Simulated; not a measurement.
**From PBE to G0W0: SnS (Pnma)**

How far does one-shot GW move the PBE gap of SnS (Pnma)?

Method: PBE, then G0W0 on it, plane waves, PAW.

**What was measured.**

- Gap 1.09 eV: fundamental indirect gap at room temperature; optical absorption; 300 K; bulk crystal (exfoliated Bridgman single crystal) (“Linear dichroism of the optical properties of SnS and SnSe van der Waals crystals”, 2024, arxiv:2409.17412).

- Gap 1.28 eV: direct optical gap for light polarized along zigzag (x), Gamma-X valley, Tauc plot; polarized reflection/transmission, direct Tauc plot; 300 K; bulk crystal (“Accessing valley degree of freedom in bulk Tin(II) sulfide at room temperature”, 2018, pmc:5899090).

- Gap 1.07 eV: experimental band gap of bulk SnS, quoted; ceramic (bulk SnS from earlier work) (quoted in “Enhanced Thermoelectric Performance of Tin(II) Sulfide Thin Films Prepared by Aerosol Assisted Chemical Vapor Deposition”, 2023, pmc:10131136).

- Gap 1.3 eV: optical gap for polarisation along zigzag (a) direction, approximate; spectroscopic ellipsometry; 300 K; bulk crystal (single crystal, temperature-gradient growth) (“Anisotropic Behavior of Excitons in Single Crystal alpha-SnS”, 2020, arxiv:2007.03449).

- Gap 1.05 eV: indirect optical gap; diffuse reflectance UV-Vis spectroscopy; ceramic (sintered textured pellet) (“Topotactic anion-exchange in thermoelectric nanostructured layered tin chalcogenides with reduced selenium content”, 2018, pmc:5939836).

This is a selection; 5 further reports are not listed.

This is a report of a sequence of runs, with most program output left out.

## 1. The starting structure

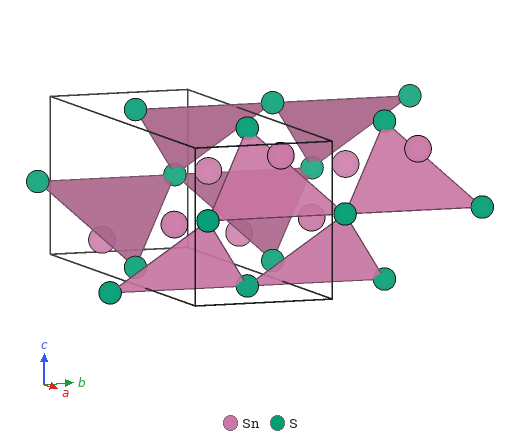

The cell as given, slightly off an axis (tin pink, sulfur teal). 1×2×1 cells are drawn. Some periodic images of atoms are drawn too.

Coordinates:

```cif
data_structure
_symmetry_space_group_name_H-M 'P 1'
_symmetry_Int_Tables_number 1
_cell_length_a 11.2000
_cell_length_b 3.9870
_cell_length_c 4.3340
_cell_angle_alpha 90.000
_cell_angle_beta 90.000
_cell_angle_gamma 90.000
_cell_volume 193.53
loop_
_atom_site_label
_atom_site_type_symbol
_atom_site_fract_x
_atom_site_fract_y
_atom_site_fract_z
_atom_site_occupancy
Sn1 Sn 0.11940 0.25000 0.11980 1
Sn2 Sn 0.38060 0.75000 0.61980 1
Sn3 Sn 0.61940 0.25000 0.38020 1
Sn4 Sn 0.88060 0.75000 0.88020 1
S5 S 0.85080 0.25000 0.47930 1
S6 S 0.64920 0.75000 0.97930 1
S7 S 0.35080 0.25000 0.02070 1
S8 S 0.14920 0.75000 0.52070 1
```

The cell and positions come from the Crystallography Open Database and are kept as given unless a step says otherwise. The default PAW set here is soft_2. Its files were made with PBE.

## 2. The PBE band structure

Levels along a band path, at the cheap level, show where the edges lie and whether the meshes to come will hold them.

This step: DFT, PBE, plane waves, PAW.

Contents of input.yaml:

```yaml
crystal:
  lattice:
    - [11.2, 0.0, 0.0]
    - [0.0, 3.987, 0.0]
    - [0.0, 0.0, 4.334]
  atoms:
    - { symbol: Sn, position: [0.1194, 0.25, 0.1198] }
    - { symbol: Sn, position: [0.3806, 0.75, 0.6198] }
    - { symbol: Sn, position: [0.6194, 0.25, 0.3802] }
    - { symbol: Sn, position: [0.8806, 0.75, 0.8802] }
    - { symbol: S, position: [0.8508, 0.25, 0.4793] }
    - { symbol: S, position: [0.6492, 0.75, 0.9793] }
    - { symbol: S, position: [0.3508, 0.25, 0.0207] }
    - { symbol: S, position: [0.1492, 0.75, 0.5207] }
kpoints:
  mp_grid: { grid: [2, 6, 6] }
  band_path:
    path:
      - [[0.0, 0.0, 0.0], [0.5, 0.0, 0.0], [0.5, 0.5, 0.0], [0.0, 0.5, 0.0], [0.0, 0.0, 0.0], [0.0, 0.0, 0.5], [0.5, 0.0, 0.5], [0.5, 0.5, 0.5], [0.0, 0.5, 0.5], [0.0, 0.0, 0.5]]
      - [[0.5, 0.0, 0.0], [0.5, 0.0, 0.5]]
      - [[0.0, 0.5, 0.0], [0.0, 0.5, 0.5]]
      - [[0.5, 0.5, 0.0], [0.5, 0.5, 0.5]]
    npoints: 10
hamiltonian:
  xc: pbe
scf:
  occupations: { method: fermi_dirac, width: 0.02 }
  n_extra_bands: 6
output:
  eigenvalues: true
  write_density: true
  write_potential: true
  elf: true
  volumetric_format: npy
```

Command:

```bash
$ dft run input.yaml --threads 2 --pin off --max-ram 92160MiB --backend cuda --events-out ev --progress --plain --runs-dir out --devices 1 --max-vram 13GiB  # rebuilt from the run's record
```

Run time: 11 s. Hardware: 1 × NVIDIA H100 80GB HBM3 (shared by 6 runs) with 2 threads of AMD EPYC 7R13 (Zen 3), shared host; peak memory 1 GiB; 4.8 s of CPU time.

Numbers from this step:

```yaml
filled_bands: 40
gap: 0.7719 eV
valence_top_at: k = (0.000, 0.000, 0.450)
conduction_bottom_at: k = (0.000, 0.333, 0.000)
least_direct_gap: 0.9329 eV
```

The gap is indirect, with the least direct gap 0.16 eV higher.

Electronic bands along the path, in eV, zero at the top of the highest nominally filled band:

```
    point  band 37  band 38  band 39  band 40  band 41  band 42  band 43  band 44
        Γ    -1.93    -1.21    -0.82    -0.56     0.92     2.91     2.95     3.02
        X    -2.15    -2.15    -0.65    -0.65     2.63     2.63     2.69     2.69
        S    -1.11    -1.11    -1.11    -1.11     1.63     1.63     1.63     1.63
        Y    -1.04    -1.04    -0.95    -0.95     1.25     1.25     1.65     1.65
        Γ    -1.93    -1.21    -0.82    -0.56     0.92     2.91     2.95     3.02
        Z    -0.99    -0.99    -0.11    -0.11     1.49     1.49     1.97     1.97
        U    -0.79    -0.79    -0.07    -0.07     1.44     1.44     1.92     1.92
        R    -1.68    -1.68    -1.68    -1.68     2.62     2.62     2.62     2.62
        T    -2.43    -2.43    -1.49    -1.49     2.79     2.79     2.97     2.97
        Z    -0.99    -0.99    -0.11    -0.11     1.49     1.49     1.97     1.97
jump to X    -2.15    -2.15    -0.65    -0.65     2.63     2.63     2.69     2.69
        U    -0.79    -0.79    -0.07    -0.07     1.44     1.44     1.92     1.92
jump to Y    -1.04    -1.04    -0.95    -0.95     1.25     1.25     1.65     1.65
        T    -2.43    -2.43    -1.49    -1.49     2.79     2.79     2.97     2.97
jump to S    -1.11    -1.11    -1.11    -1.11     1.63     1.63     1.63     1.63
        R    -1.68    -1.68    -1.68    -1.68     2.62     2.62     2.62     2.62
```

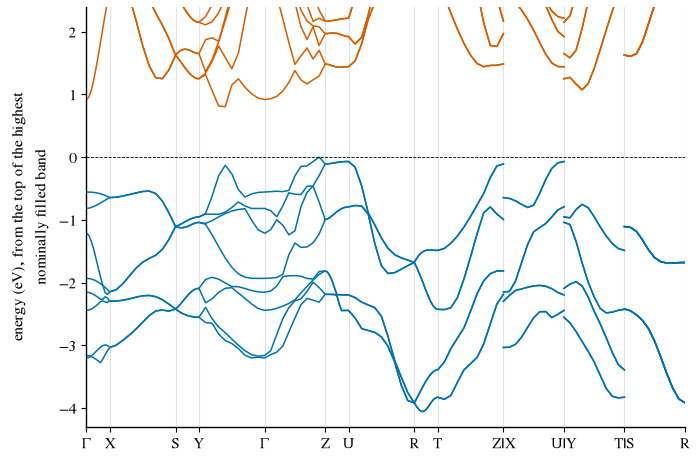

Electronic bands along the path; lines of filled and empty bands in two colours.

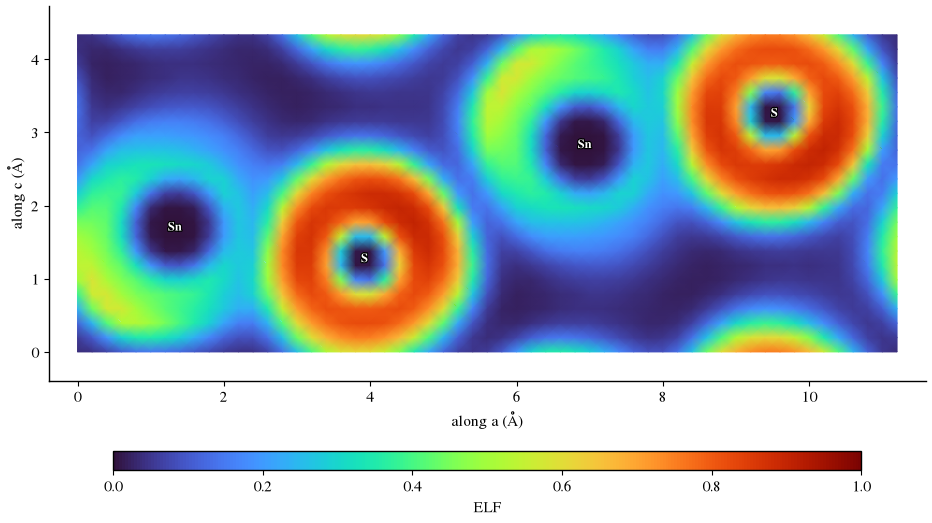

ELF in the ac plane at fractional y = 0.250, with atoms of Sn and S within 0.2 Å of it. It is the smooth field of the valence electrons, not physical close to the nuclei. The map starts off the cell's origin, so that atoms lie inside it.

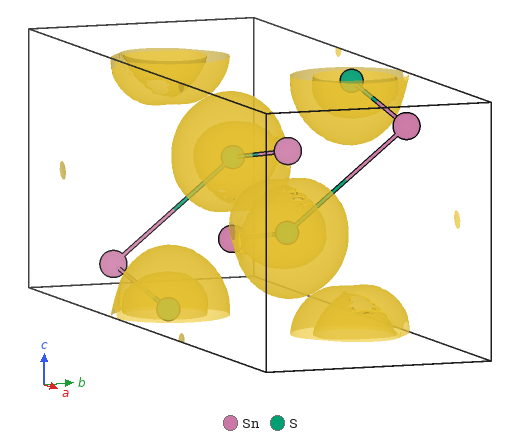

Surface of ELF = 0.82.

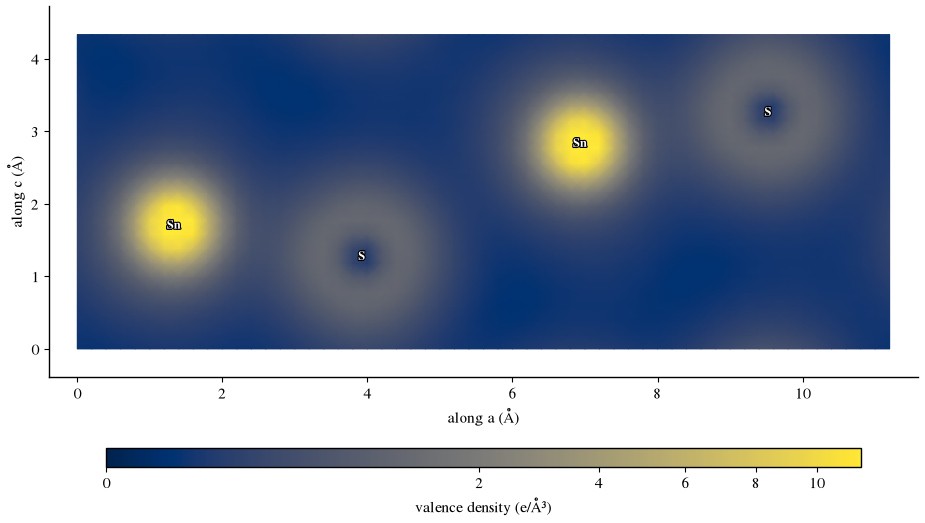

Valence density in the ac plane at fractional y = 0.250, with atoms of Sn and S within 0.2 Å of it. It is the smooth field of the valence electrons, not physical close to the nuclei. The map starts off the cell's origin, so that atoms lie inside it. The colour scale is stretched toward low values.

## 3. G0W0 on the 2×4×4 mesh

Now the one-shot GW correction: screening in the RPA, then the self-energy of the levels asked for.

This step: G0W0 on PBE, plane waves, PAW.

input.yaml, the sections that differ from step 2:

```yaml
kpoints:
  mp_grid: { grid: [2, 4, 4] }
scf:
  occupations: { method: fixed }
gw:
  n_empty_bands: 1061
  ecut_chi: 180.0
  qp_bands: [v2, c2]
  qp_kpoints: band_edges
  screening: { model: contour_deformation }
# crystal, hamiltonian: as in step 2
# output: removed
```

Wall time 55 s (1 × NVIDIA H100 80GB HBM3 (shared by 6 runs) with 2 threads); peak memory 5.4 GiB; 78 s of CPU time.

Numbers from this step:

```yaml
bands_summed: 1101
rpa_eps_infinity_on_this_mesh_eigenvalues: 12.51, 13.14, 17.36
plane_waves_in_the_screening_matrix: 1065
q_points_in_the_mesh: 32
g0w0_gap_on_the_mesh: 1.369 eV
k_of_the_valence_top: -0.5, 0, -0.5
k_of_the_conduction_bottom: 0, 0, 0
starting_gap_on_the_mesh: 0.9894 eV
z_at_the_valence_top: 0.7560
z_at_the_conduction_bottom: 0.7771
least_direct_g0w0_gap_on_the_computed_points: 1.820 eV
```

The gap on the mesh goes from 0.99 eV to 1.37 eV, a correction of +0.38 eV. Between the two edge states, bare exchange in place of the xc potential would open the gap by 4.16 eV, and correlation takes back 3.78 eV. The start differs from the 0.77 eV found before because this mesh misses an edge.

Limits: finite bands, cutoff and mesh; no spin-orbit coupling; coarse k mesh. v1 is the top filled band, c1 the lowest empty one. Levels before and after the correction, in eV, zero at the valence-band top of each column:

```
           conduction bottom  valence top
Kohn-Sham               0.99         0.00
     G0W0               1.37         0.00
```

```
                         level  occupation  energy (eV)
Kohn-Sham                 Γ v2           2       -0.750
Kohn-Sham                 Γ v1           2       -0.488
Kohn-Sham                 Γ c1           0        0.989
Kohn-Sham                 Γ c2           0        2.978
Kohn-Sham  (-0.5 0 -0.5) v2-v1           2        0.000
Kohn-Sham  (-0.5 0 -0.5) c1-c2           0        1.513
     G0W0                 Γ v2           2       -0.824
     G0W0                 Γ v1           2       -0.532
     G0W0                 Γ c1           0        1.369
     G0W0                 Γ c2           0        3.371
     G0W0  (-0.5 0 -0.5) v2-v1           2        0.000
     G0W0  (-0.5 0 -0.5) c1-c2           0        1.904
```

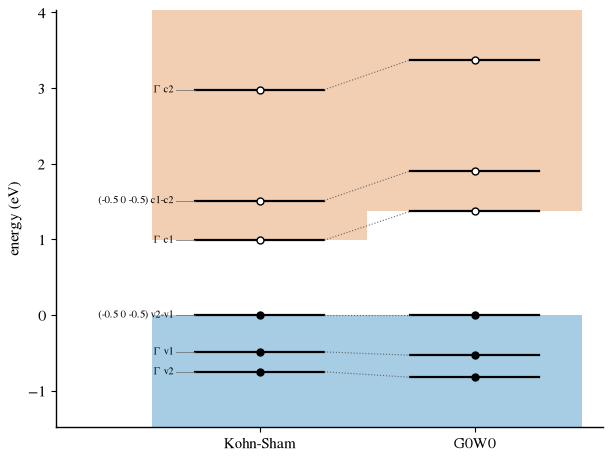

Levels before and after the correction. Shaded: valence and conduction bands. Filled marks are occupied levels, open marks empty ones.

How the two edges are built up, in eV (the quasiparticle level is the starting level plus Σx plus Σc less Vxc):

```
 run               edge  start      Σx     Σc     Vxc     Z    QP
G0W0        valence top   8.23  -16.10   0.19  -15.43  0.76  7.76
G0W0  conduction bottom   9.22   -8.23  -3.59  -11.73  0.78  9.12
```

## 4. What spin-orbit coupling does to the gap

Spin-orbit coupling can split or shift the edges; a non-collinear run measures by how much.

This step: DFT, PBE with spin-orbit coupling, plane waves, PAW.

input.yaml, the sections that differ from step 3:

```yaml
kpoints:
  mp_grid: { grid: [2, 6, 6] }
  band_path:
    path:
      - [0.0, 0.0, 0.0]
      - [0.5, 0.0, 0.0]
      - [0.5, 0.5, 0.0]
      - [0.0, 0.5, 0.0]
      - [0.0, 0.0, 0.5]
      - [0.5, 0.0, 0.5]
      - [0.5, 0.5, 0.5]
      - [0.0, 0.5, 0.5]
      - [0.0, 0.0, 0.45]
      - [0.0, 0.3333333333, 0.0]
      - [0.0, 0.3, 0.0]
    npoints: 1
scf:
  occupations: { method: fermi_dirac, width: 0.02 }
  n_extra_bands: 12
magnetization:
  noncollinear: true
  spin_orbit: true
output:
  eigenvalues: true
# crystal, hamiltonian: as in step 3
# gw: removed
```

The job ended after 13 s (1 × NVIDIA H100 80GB HBM3 (shared by 6 runs) with 2 threads; peak memory 1.1 GiB; 18 s of CPU time).

Numbers from this step:

```yaml
gap: 0.7539 eV
valence_top_at: k = (0.000, 0.000, 0.450)
conduction_bottom_at: k = (0.000, 0.333, 0.000)
least_direct_gap: 0.9088 eV
```

The gap stands −0.02 eV against PBE.

With spin-orbit coupling the PBE gap goes from 0.772 eV to 0.754 eV, a change of −0.018 eV, read at the same corners and edge points and on the mesh. Added to the G0W0 gap, 1.369 eV, it gives 1.351 eV.

## 5. Results

| Property | Result |
| --- | --- |
| PBE gap | 0.77 eV, indirect |
| G0W0 gap on the mesh | 1.37 eV, from k = (-0.500, 0.000, -0.500) to k = Γ |
| with the spin-orbit change | 1.35 eV |
| GW settings | 2×4×4 mesh, 1061 empty bands, screening to 180 eV |
| known limits | not at the basis limit; coarse k mesh |

What this shows: The starting gap on the GW mesh lies 0.22 eV above that of the first step, which used other files or more points, so the gap over the zone is lower by roughly that much. The correction moves the gap on the mesh from 0.99 eV to 1.37 eV (+0.38 eV): the valence edge shifts by −0.48 eV and the conduction edge by −0.10 eV on the run's own scale. Z is 0.76 and 0.78 at the edges, as usual for well-defined quasiparticles. The GW step took 55 s, about 4.9 times the 11 s of the PBE step. The run is at finite bands, cutoff and mesh; with a second rung (533 bands and 108 eV gave 1.28 eV, 1101 bands and 180 eV 1.37 eV), a line in one over the bands estimates the limit at 1.45 eV on this mesh. Against experiment, by G0W0@PBE with the spin-orbit change: the gap of 1.35 eV lies +0.26 eV from the measured 1.09 eV (indirect, 300 K, 2024); the gap of 1.35 eV lies +0.28 eV from the measured 1.07 eV (kind not stated, quoted 2023); the gap of 1.35 eV lies +0.30 eV from the measured 1.05 eV (indirect, 2018). The step to the limit would move the fundamental gap by +0.08 eV. The calculation has static nuclei and no excitons; a measured gap holds zero-point and thermal motion, which mostly lowers it. The 2×4×4 mesh is coarse for this cell (its supercell is 16 Å along the shortest edge). The RPA ε∞ on it, from the PBE start, is 12.51, 13.14 and 17.36; such meshes misread the long-range screening, most where the gap is narrow.

[Paths, hosts, dates, memory and timing lines, banners, echoed tables and standing remarks are left out of the program output.]

[Logs are printed without paths, hosts, clocks, repeated set-up lines and the standing remarks that a program may print on its own settings, such as how far it seeks lower states.]

[Runs of the session that timed out or met a known fault of the program may be left out.]

[Cells called generated may have been cut or substituted from an entry of the Crystallography Open Database or the Materials Project.]

[Hosts, paths, dates, database ids (printed as entryN), source tags and the programs' standing remarks are cut or masked in the printed files.]
